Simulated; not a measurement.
## Hyperfine shifts in Li2FeSiO4 from spin-polarised DFT

Wanted: contact shifts and dipolar anisotropies of 7Li, 29Si and 17O in paramagnetic Li2FeSiO4 at 340 K.

Main program and level: unnamed code; DFT, PBEsol+U, plane-wave PAW, default files (PAW set soft_2), collinear spin, scalar-relativistic.

## Step 1: The starting structure

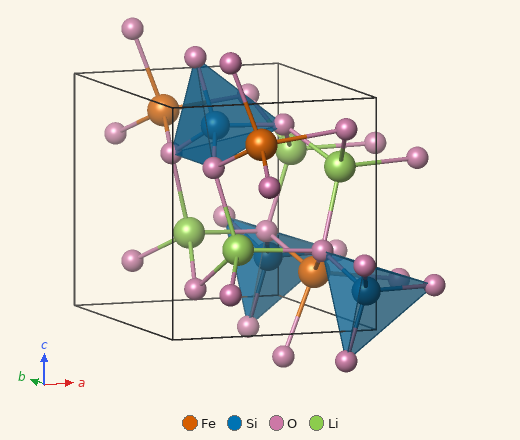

The starting structure, seen slightly off an axis (iron orange, silicon blue, oxygen pink, lithium green). Some periodic images of atoms are drawn too.

The cell is a computed entry of the Materials Project; it need not be the form that is stable at ambient conditions. The atoms were relaxed beforehand at this level of theory at fixed cell, with all moments parallel.

## Step 2: Saturated spin state

With all Fe moments parallel, the spin density at each nucleus is that of the fully magnetised paramagnet. A Hubbard U holds the open shell closer to the ion than the plain functional does, which changes how much spin reaches the ligands.

Input file input.yaml:

```yaml
crystal:
  lattice:
    - [4.9072884107, 0.0, 0.0]
    - [0.0, 6.26626978, 0.0]
    - [-0.0005978581, 0.0, 5.275972012]
  atoms:
    - { symbol: Fe, position: [0.4361467332, 0.0, 0.8222605367], spin: 4.0 }
    - { symbol: Fe, position: [0.9362278788, 0.5, 0.1777465686], spin: 4.0 }
    - { symbol: Si, position: [0.4504359568, 0.5, 0.8304966095] }
    - { symbol: Si, position: [0.9504323445, 0.0, 0.1695053796] }
    - { symbol: O, position: [0.8386443666, 0.2148928816, 0.3157499878] }
    - { symbol: O, position: [0.3386105288, 0.7148922765, 0.6842525591] }
    - { symbol: O, position: [0.3386105288, 0.2851077235, 0.6842525591] }
    - { symbol: O, position: [0.8386443666, 0.7851071184, 0.3157499878] }
    - { symbol: O, position: [0.8524145534, 0.0, 0.8709787547] }
    - { symbol: O, position: [0.352445788, 0.5, 0.1290138067] }
    - { symbol: O, position: [0.784597553, 0.5, 0.820010591] }
    - { symbol: O, position: [0.2846124321, 0.0, 0.1800073234] }
    - { symbol: Li, position: [0.9420287494, 0.2500663099, 0.668846118] }
    - { symbol: Li, position: [0.4420610878, 0.2499242637, 0.3311416775] }
    - { symbol: Li, position: [0.4420610878, 0.7500757363, 0.3311416775] }
    - { symbol: Li, position: [0.9420287494, 0.7499336901, 0.668846118] }
magnetization:
  spin_polarized: true
kpoints:
  mp_grid: { grid: [5, 4, 4] }
scf:
  lower_state_search: "off"
  occupations: { method: fermi_dirac, width: 0.02 }
hamiltonian:
  xc: pbesol
  hubbard: [{ species: Fe, l: d, u_eff: 4 }]
output:
  efg:
    contact_densities: true
    quadrupole_moments_barn: { O: -0.02558, Li: -0.0401 }
  forces: false
  write_density: true
  write_potential: true
  elf: true
  volumetric_format: npy
```

Command:

```sh
$ dft run input.yaml --threads 4 --pin off --max-ram 8192MiB --backend cpu --events-out ev --progress --plain --runs-dir out
```

Numbers of over 12 decimals in the logs are rounded to 6 here.

What it wrote:

```text
[a pick of lines, long numbers rounded; other set-up, energy and force rows are left out]
Functional definition: PBEsol
Crystal: 16 atoms, lattice volume = 162.238 Å³
Basis set: ecut = 420 eV, 3161 PW (Γ)
Symmetry: 2 space group operations
Magnetic group: BNS 6.18 (UNI 25), of the structure as read, at distance tolerance 5.5e-5 Å
k-points: 33 of 80 (time reversal used)
Functional: x = pbesol(κ = 0.804, μ = 0.123457), c = pbesol(β = 0.046)
SCF iter   1: F=—  HF=-15461.668240 eV  |F-HF|=—  |Δ(HF+E_count)|=         —  Δρ=2.01e-1 (↑7.47e-2 ↓2.01e-1)  dr2=1.17e2  dr2_m=7.63e0  M=7.539 μB ∫|m|=7.539 μB  β_m=0.30  ethr=3.10e-3  ⟨swp⟩=6.0  Hψ=18237  notcnv=0  defer=20
preconditioner: auto → Kerker (q_TF=auto, 2.517 Å⁻¹)  [metal: Δε(μ)=0.001 eV  Ē_g=14.411 eV  σ=0.020 eV  W_gap=0.02  n_scr=38 (ndim 8)  ℏωp=25.4 eV  f_vac=0.000  D(μ)=12.66/eV (n_scr^D=140)]
SCF iter   2: F=—  HF=-15451.323120 eV  |F-HF|=—  |Δ(HF+E_count)|=    1.03e1  Δρ=5.23e-2 (↑3.34e-2 ↓5.23e-2)  dr2=8.23e0  dr2_m=5.55e-1  M=8.000 μB ∫|m|=8.032 μB  β_m=0.30  ethr=3.10e-3  ⟨swp⟩=3.5  Hψ=10595  notcnv=0  defer=793
preconditioner: auto → Resta (q_TF=auto, 2.517 Å⁻¹)  ε∞=4.0  [insulator: Δε(μ)=0.460 eV  Ē_g=14.593 eV  σ=0.020 eV  W_gap=1.00  n_scr=38 (ndim 8)  ℏωp=25.4 eV  f_vac=0.000  D(μ)=0.00/eV (n_scr^D=0)  ε∞_Penn≈4.0]
SCF iter   3: F=—  HF=-15450.740310 eV  |F-HF|=—  |Δ(HF+E_count)|=   5.83e-1  Δρ=3.42e-2 (↑1.90e-2 ↓3.42e-2)  dr2=3.02e0  dr2_m=2.85e-1  M=8.000 μB ∫|m|=8.020 μB  β_m=0.30  ethr=3.10e-3  ⟨swp⟩=2.5  Hψ=8173  notcnv=0  defer=803
SCF iter   4: F=—  HF=-15450.821266 eV  |F-HF|=—  |Δ(HF+E_count)|=   8.10e-2  Δρ=1.71e-2 (↑1.35e-2 ↓1.71e-2)  dr2=5.29e-1  dr2_m=1.51e-1  M=8.000 μB ∫|m|=8.019 μB  β_m=0.30  ethr=3.02e-3  ⟨swp⟩=2.1  Hψ=7656  notcnv=0  defer=797
SCF iter   5: F=—  HF=-15451.101931 eV  |F-HF|=—  |Δ(HF+E_count)|=   2.81e-1  Δρ=1.24e-2 (↑8.53e-3 ↓1.24e-2)  dr2=2.11e-1  dr2_m=8.40e-2  M=8.000 μB ∫|m|=8.021 μB  β_m=0.60  ethr=5.29e-4  ⟨swp⟩=3.0  Hψ=5856  notcnv=0  defer=797
SCF iter   6: F=—  HF=-15451.514384 eV  |F-HF|=—  |Δ(HF+E_count)|=   4.12e-1  Δρ=4.87e-3 (↑4.87e-3 ↓3.85e-3)  dr2=6.49e-2  dr2_m=5.04e-3  M=8.000 μB ∫|m|=8.020 μB  β_m=0.58  ethr=2.11e-4  ⟨swp⟩=3.0  Hψ=8037  notcnv=0  defer=797
SCF iter   7: F=—  HF=-15451.513588 eV  |F-HF|=—  |Δ(HF+E_count)|=   7.96e-4  Δρ=1.02e-3 (↑1.02e-3 ↓9.46e-4)  dr2=5.51e-3  dr2_m=2.73e-4  M=8.000 μB ∫|m|=8.022 μB  β_m=0.65  ethr=6.49e-5  ⟨swp⟩=2.8  Hψ=9154  notcnv=0  defer=778
SCF iter   8: F=—  HF=-15451.515402 eV  |F-HF|=—  |Δ(HF+E_count)|=   1.81e-3  Δρ=5.65e-4 (↑3.66e-4 ↓5.65e-4)  dr2=1.20e-3  dr2_m=7.24e-5  M=8.000 μB ∫|m|=8.021 μB  β_m=0.76  ethr=5.51e-6  ⟨swp⟩=2.3  Hψ=6409  notcnv=0  defer=778
SCF iter   9: F=—  HF=-15451.516360 eV  |F-HF|=—  |Δ(HF+E_count)|=   9.58e-4  Δρ=3.34e-4 (↑1.56e-4 ↓3.34e-4)  dr2=1.80e-4  dr2_m=3.51e-5  M=8.000 μB ∫|m|=8.021 μB  β_m=0.88  ethr=1.20e-6  ⟨swp⟩=2.0  Hψ=6139  notcnv=0  defer=778
SCF iter  10: F=—  HF=-15451.516829 eV  |F-HF|=—  |Δ(HF+E_count)|=   4.68e-4  Δρ=2.26e-4 (↑6.31e-5 ↓2.26e-4)  dr2=3.74e-5  dr2_m=1.84e-5  M=8.000 μB ∫|m|=8.021 μB  β_m=0.94  ethr=1.80e-7  ⟨swp⟩=2.1  Hψ=7018  notcnv=0  defer=778
SCF iter  11: F=—  HF=-15451.517020 eV  |F-HF|=—  |Δ(HF+E_count)|=   1.91e-4  Δρ=1.98e-4 (↑9.24e-5 ↓1.98e-4)  dr2=5.07e-5  dr2_m=1.14e-5  M=8.000 μB ∫|m|=8.021 μB  β_m=0.97  ethr=3.74e-8  ⟨swp⟩=2.1  Hψ=7263  notcnv=0  defer=778
SCF iter  12: F=—  HF=-15451.517335 eV  |F-HF|=—  |Δ(HF+E_count)|=   3.15e-4  Δρ=1.31e-4 (↑8.90e-5 ↓1.31e-4)  dr2=4.71e-5  dr2_m=3.29e-6  M=8.000 μB ∫|m|=8.021 μB  β_m=0.92  ethr=3.74e-8  ⟨swp⟩=2.5  Hψ=7260  notcnv=0  defer=778
SCF iter  13: F=—  HF=-15451.517407 eV  |F-HF|=—  |Δ(HF+E_count)|=   7.21e-5  Δρ=5.93e-5 (↑4.35e-5 ↓5.93e-5)  dr2=4.72e-6  dr2_m=1.39e-6  M=8.000 μB ∫|m|=8.021 μB  β_m=0.96  ethr=3.74e-8  ⟨swp⟩=2.4  Hψ=7224  notcnv=0  defer=778
SCF iter  14: F=—  HF=-15451.517430 eV  |F-HF|=—  |Δ(HF+E_count)|=   2.34e-5  Δρ=5.43e-5 (↑2.66e-5 ↓5.43e-5)  dr2=3.96e-6  dr2_m=8.82e-7  M=8.000 μB ∫|m|=8.021 μB  β_m=0.98  ethr=4.72e-9  ⟨swp⟩=2.5  Hψ=7205  notcnv=0  defer=778
SCF iter  15: F=—  HF=-15451.517445 eV  |F-HF|=—  |Δ(HF+E_count)|=   1.46e-5  Δρ=3.65e-5 (↑1.42e-5 ↓3.65e-5)  dr2=1.38e-6  dr2_m=4.23e-7  M=8.000 μB ∫|m|=8.021 μB  β_m=0.99  ethr=3.96e-9  ⟨swp⟩=2.4  Hψ=7210  notcnv=0  defer=778
SCF iter  16: F=—  HF=-15451.517451 eV  |F-HF|=—  |Δ(HF+E_count)|=   5.90e-6  Δρ=2.71e-5 (↑1.60e-5 ↓2.71e-5)  dr2=1.37e-6  dr2_m=1.93e-7  M=8.000 μB ∫|m|=8.021 μB  β_m=1.00  ethr=1.38e-9  ⟨swp⟩=2.4  Hψ=7194  notcnv=0  defer=778
SCF iter  17: F=—  HF=-15451.517456 eV  |F-HF|=—  |Δ(HF+E_count)|=   5.05e-6  Δρ=2.53e-5 (↑2.53e-5 ↓2.34e-5)  dr2=2.54e-6  dr2_m=3.44e-8  M=8.000 μB ∫|m|=8.021 μB  β_m=0.74  ethr=1.37e-9  ⟨swp⟩=2.5  Hψ=7208  notcnv=0  defer=778
SCF iter  18: F=-15451.517456 eV  HF=-15451.517456 eV  |F-HF|=3.39e-8  |Δ(HF+E_count)|=   4.16e-7  Δρ=2.79e-6 (↑2.79e-6 ↓2.71e-6)  dr2=5.21e-8  dr2_m=1.16e-9  M=8.000 μB ∫|m|=8.021 μB  ethr=1.00e-10  ⟨swp⟩=10.8  Hψ=23078  notcnv=0
SCF 1 converged in 18 iterations: F = -15451.517456 eV  dr2 = 5.21e-8
SCF converged after 18 iterations
Magnetization: 8.0000 μB (54.0000 up, 46.0000 down)
Absolute magnetization: 8.0210 μB (∫|ρ↑−ρ↓|, with the PAW one-centre terms)
Per-site moments (μB) at R_I (Å): [(3.281788, 0.819930), (3.281854, 0.819964), (0.00358139, 0.676816), (0.00358013, 0.676850), (0.037440, 0.679016), (0.037450, 0.679015), (0.037450, 0.679015), (0.037440, 0.679016), (0.038826, 0.679295), (0.038822, 0.679302), (0.040522, 0.676816), (0.040524, 0.676850), (0.000789115, 0.791945), (0.000789057, 0.791882), (0.000789057, 0.791882), (0.000789115, 0.791945)]
Free energy (F): -15451.517456 eV
Fermi energy:    7.829240 eV
--- PAW observables at the nuclei: V_zz in 10²¹ V/m², potentials from the cell's mean, atoms counted from 1 ---
  atom   1  Fe V_zz =   -14.412324   η = 0.9087   by run symmetry: allowed
            electrostatic potential = -3201.418720 V   contact ρ = 100333.043065 e/Å³   contact ρ_s (e/Å³): all electrons -3.278218, valence +5.424213
  atom   2  Fe V_zz =   -14.418115   η = 0.9085   by run symmetry: allowed
            electrostatic potential = -3201.418860 V   contact ρ = 100333.042492 e/Å³   contact ρ_s (e/Å³): all electrons -3.278593, valence +5.423838
  atom   3  Si V_zz =    +0.321136   η = 0.3821   by run symmetry: allowed
            electrostatic potential = -1357.933056 V   contact ρ = 12754.053706 e/Å³   contact ρ_s (e/Å³): all electrons +0.111532, valence +0.115188
  atom   4  Si V_zz =    +0.320346   η = 0.3790   by run symmetry: allowed
            electrostatic potential = -1357.932806 V   contact ρ = 12754.053705 e/Å³   contact ρ_s (e/Å³): all electrons +0.111440, valence +0.115095
  atom   5  O  V_zz =    +5.086637   η = 0.5336   by run symmetry: allowed   C_q = -3.1462 MHz
            electrostatic potential = -621.136721 V   contact ρ = 2141.559214 e/Å³   contact ρ_s (e/Å³): all electrons +0.254126, valence +0.325129
  atom   6  O  V_zz =    +5.086480   η = 0.5331   by run symmetry: allowed   C_q = -3.1461 MHz
            electrostatic potential = -621.136962 V   contact ρ = 2141.559409 e/Å³   contact ρ_s (e/Å³): all electrons +0.254135, valence +0.325160
  atom   7  O  V_zz =    +5.086480   η = 0.5331   by run symmetry: allowed   C_q = -3.1461 MHz
            electrostatic potential = -621.136962 V   contact ρ = 2141.559409 e/Å³   contact ρ_s (e/Å³): all electrons +0.254135, valence +0.325160
  atom   8  O  V_zz =    +5.086637   η = 0.5336   by run symmetry: allowed   C_q = -3.1462 MHz
            electrostatic potential = -621.136721 V   contact ρ = 2141.559214 e/Å³   contact ρ_s (e/Å³): all electrons +0.254126, valence +0.325129
  atom   9  O  V_zz =    +4.436990   η = 0.7664   by run symmetry: allowed   C_q = -2.7444 MHz
            electrostatic potential = -621.244398 V   contact ρ = 2141.848911 e/Å³   contact ρ_s (e/Å³): all electrons +0.403657, valence +0.471932
  atom  10  O  V_zz =    +4.438727   η = 0.7654   by run symmetry: allowed   C_q = -2.7454 MHz
            electrostatic potential = -621.244524 V   contact ρ = 2141.848312 e/Å³   contact ρ_s (e/Å³): all electrons +0.403461, valence +0.471735
  atom  11  O  V_zz =    +3.987359   η = 0.8146   by run symmetry: allowed   C_q = -2.4663 MHz
            electrostatic potential = -621.405829 V   contact ρ = 2141.785769 e/Å³   contact ρ_s (e/Å³): all electrons +0.354331, valence +0.428251
  atom  12  O  V_zz =    +3.988411   η = 0.8144   by run symmetry: allowed   C_q = -2.4669 MHz
            electrostatic potential = -621.405628 V   contact ρ = 2141.785866 e/Å³   contact ρ_s (e/Å³): all electrons +0.354298, valence +0.428220
  atom  13  Li V_zz =    +0.034580   η = 0.7571   by run symmetry: allowed   C_q = -0.0335 MHz
            electrostatic potential = -170.087334 V   contact ρ = 93.124472 e/Å³   contact ρ_s (e/Å³): all electrons +0.001419, valence +0.001525
  atom  14  Li V_zz =    +0.034498   η = 0.7550   by run symmetry: allowed   C_q = -0.0335 MHz
            electrostatic potential = -170.087135 V   contact ρ = 93.124458 e/Å³   contact ρ_s (e/Å³): all electrons +0.001420, valence +0.001527
  atom  15  Li V_zz =    +0.034498   η = 0.7550   by run symmetry: allowed   C_q = -0.0335 MHz
            electrostatic potential = -170.087135 V   contact ρ = 93.124458 e/Å³   contact ρ_s (e/Å³): all electrons +0.001420, valence +0.001527
  atom  16  Li V_zz =    +0.034580   η = 0.7571   by run symmetry: allowed   C_q = -0.0335 MHz
            electrostatic potential = -170.087334 V   contact ρ = 93.124472 e/Å³   contact ρ_s (e/Å³): all electrons +0.001419, valence +0.001525
--- Band table (eV; the first three rows and the last of 66) ---
  k-point 0 ↑: bands = ["-81.5879", "-81.5878", "-48.6804", "-48.6803", "-47.7330", "-47.7328", "-46.8951", "-46.8949", "-36.1652", "-36.1566", "-36.1545", "-36.1457", "-12.9936", "-12.6569", "-11.5557", "-11.4752", "-11.4300", "-11.3594", "-11.3272", "-11.2045", "-0.6688", "-0.5888", "0.0481", "0.2005", "0.3494", "0.6966", "0.7303", "0.8664", "1.0853", "1.4288", "1.5213", "1.6444", "1.9831", "2.2533", "2.3697", "2.4 [...]
  k-point 1 ↑: bands = ["-81.5879", "-81.5878", "-48.6804", "-48.6803", "-47.7330", "-47.7328", "-46.8951", "-46.8949", "-36.1652", "-36.1567", "-36.1543", "-36.1458", "-12.9487", "-12.6751", "-11.5456", "-11.5188", "-11.4413", "-11.3694", "-11.3084", "-11.2085", "-0.7207", "-0.6114", "0.1738", "0.3193", "0.3288", "0.7181", "0.8047", "0.9603", "1.0558", "1.4124", "1.5468", "1.6116", "1.7804", "2.1122", "2.3450", "2.5 [...]
  k-point 2 ↑: bands = ["-81.5879", "-81.5878", "-48.6804", "-48.6803", "-47.7330", "-47.7328", "-46.8951", "-46.8949", "-36.1651", "-36.1568", "-36.1542", "-36.1459", "-12.8891", "-12.7083", "-11.5577", "-11.5327", "-11.4554", "-11.3732", "-11.2985", "-11.2142", "-0.7813", "-0.6177", "0.3262", "0.3521", "0.3861", "0.8311", "0.8905", "0.8975", "1.0232", "1.3953", "1.5195", "1.5287", "1.9712", "2.0112", "2.1543", "2.5 [...]
  k-point 32 ↓: bands = ["-77.4759", "-77.4759", "-44.0825", "-44.0824", "-43.7691", "-43.7690", "-43.3990", "-43.3989", "-36.1563", "-36.1563", "-36.1530", "-36.1529", "-12.5893", "-12.5888", "-11.4924", "-11.4856", "-11.2891", "-11.2753", "-11.2187", "-11.2117", "-0.4938", "-0.4925", "1.0502", "1.1068", "1.4033", "1.4246", "1.8587", "1.8995", "2.0309", "2.2382", "2.6023", "2.6193", "3.0609", "3.0736", "3.3728", "3. [...]
Occupation matrices written to <dir>
```

The job ended after 87 s (4 threads of Arm Neoverse N1, shared host; peak memory 0.99 GiB).

The cell holds 8.00 μB on 2 Fe, so S = 2.00. The contact field is B = (2μ₀/3) μB ρ_s, 7.769 T for 1 e/Å³, and A_iso = γB/(2πS) sums over all ions. The valence part leaves out the polarisation of the shells that the files keep in the core (H has none; for Li and Na most or all inner electrons count as valence):

| site | atom | atoms in cell | links to Fe | field (T) | valence part (T) | A_iso (MHz) |
| --- | --- | --- | --- | --- | --- | --- |
| Li | 13 | 4 | 4 Fe through links of 99 to 104° (4) | 0.0110 | 0.0119 | 0.0912 |
| Si | 3 | 2 | 4 Fe through links of 110 to 114° (2) and 119° (2) | 0.867 | 0.895 | -3.67 |
| O(1) | 5 | 4 | bonded to 1 Fe at 1.99 Å | 1.97 | 2.53 | -5.70 |
| O(2) | 9 | 2 | bonded to 1 Fe at 2.06 Å | 3.14 | 3.67 | -9.05 |
| O(3) | 11 | 2 | bonded to 1 Fe at 2.03 Å | 2.75 | 3.33 | -7.95 |

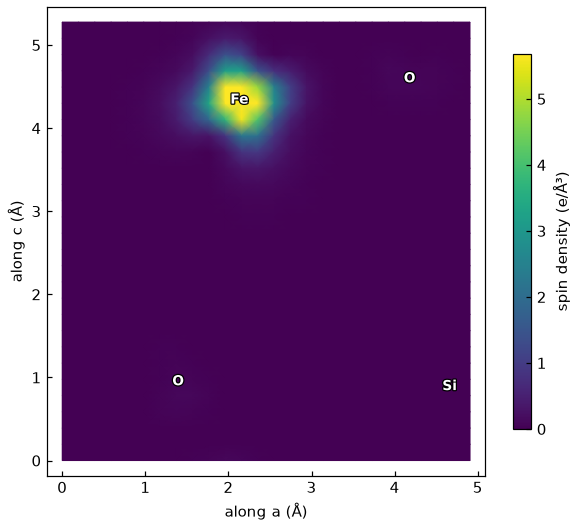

Spin density in the ac plane at fractional y = 0.000, with atoms of Fe and Si and O within 0.2 Å of it.

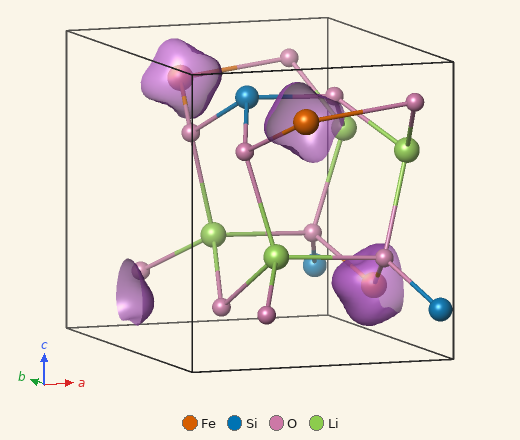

Surface of spin density = 0.57 e/Å³, which holds about 70 % of the integral of its size.

(Part 1 of 2 ends here.)

[Logs are printed without paths, hosts, clocks, repeated set-up lines and the standing remarks that a program may print on its own settings, such as how far it seeks lower states.]

[Hosts, paths, dates, database ids (printed as entryN), source tags and the programs' standing remarks are cut or masked in the printed files.]
